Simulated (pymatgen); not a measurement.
# From the angles of a powder pattern to the lattice

The plot shows the powder lines of a cubic crystal, for neutrons of 1.622 Å. The first seven lines stand at 2θ = 16.01°, 30.93°, 32.35°, 37.52°, 41.04°, 46.40° and 49.39°. What is the lattice, and how long is the edge of its cell?

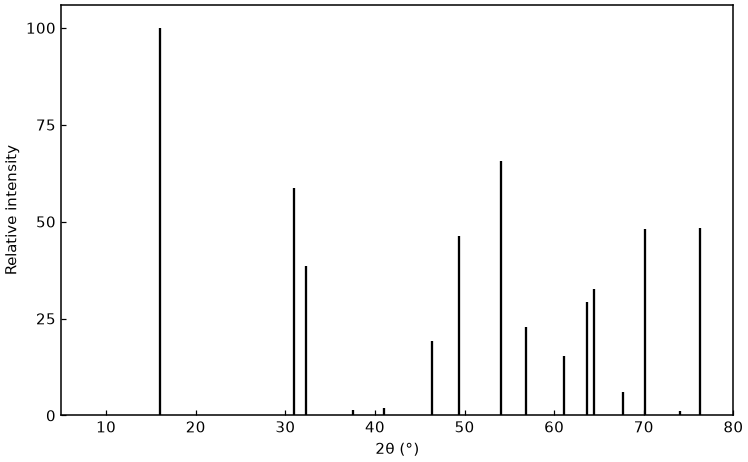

**Answer.**

For a cubic cell sin² θ = λ²(h² + k² + l²)/(4a²), so the values of sin² θ stand to each other as sums of three squares. Divided by the first they become whole only when multiplied by 3:

| 2θ (°) | sin² θ | ratio to the first | × 3 | hkl | a (Å) |
| --- | --- | --- | --- | --- | --- |
| 16.01 | 0.01939 | 1.000 | 3 | 111 | 10.087 |
| 30.93 | 0.07110 | 3.666 | 11 | 311 | 10.087 |
| 32.35 | 0.07760 | 4.002 | 12 | 222 | 10.085 |
| 37.52 | 0.10343 | 5.333 | 16 | 400 | 10.087 |
| 41.04 | 0.12287 | 6.336 | 19 | 331 | 10.085 |
| 46.40 | 0.15519 | 8.002 | 24 | 422 | 10.085 |
| 49.39 | 0.17455 | 9.000 | 27 | 511 | 10.087 |

The sums 3, 11, 12, 16, 19, 24, 27 belong to indices that are all even or all odd ((111), (311), (222), (400), (331), (422), (511)), which marks a face-centred lattice. Each line then gives a = λ√(h² + k² + l²)/(2 sin θ); the mean is 10.086 Å. The pattern is a simulation for KOs₂O₆, whose cell in it measures 10.086 Å. Lines under 1 % of the strongest are left out.

Cost of the run (pymatgen, neutron powder pattern, KOs2O6): 1.2 s of wall time on 1 thread of Arm Neoverse V2, shared host.
